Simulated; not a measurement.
# Al₂Te₅: crystal structure

Al₂Te₅ in the monoclinic space group C2/m; a = 13.556 Å, b = 4.153 Å, c = 9.705 Å and β = 126.8°. The picture shows the structure after relaxing cell and atoms with PBEsol.

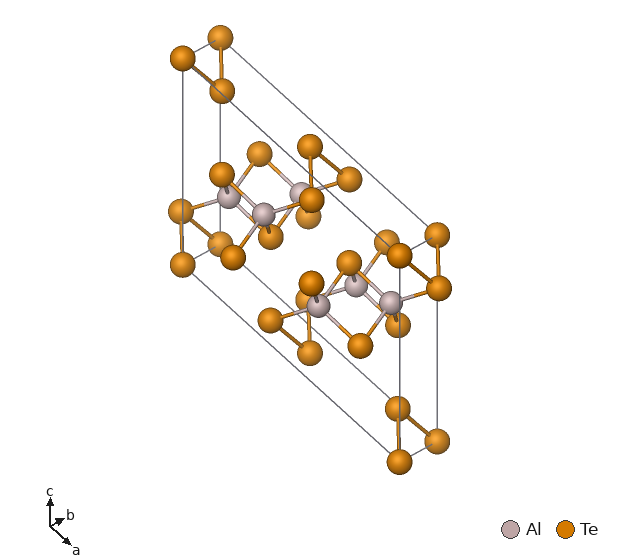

The frame is the conventional cell. Atoms beyond the cell are drawn where they complete the neighbours of those inside.

Around each Al lie four Te, at the corners of a distorted tetrahedron, 2.58–2.69 Å away. The AlTe₄ tetrahedra share edges and corners with one another. The bonds drawn link the atoms into layers; none run from one layer to the next.

The conventional cell holds 2 formula units in 437.3 Å³, which makes a density of 5.26 g/cm³. Whether Al₂Te₅ takes this structure at room conditions isn't tested here.

Cost of the run (cell relaxation, PBEsol, Al2Te5, 7 atoms, k-mesh 7×7×4, cutoff 420 eV): 3.6 min of wall time on 1 thread of Intel Xeon Platinum 8259CL at 2.50GHz (Skylake/Cascade Lake), shared host.
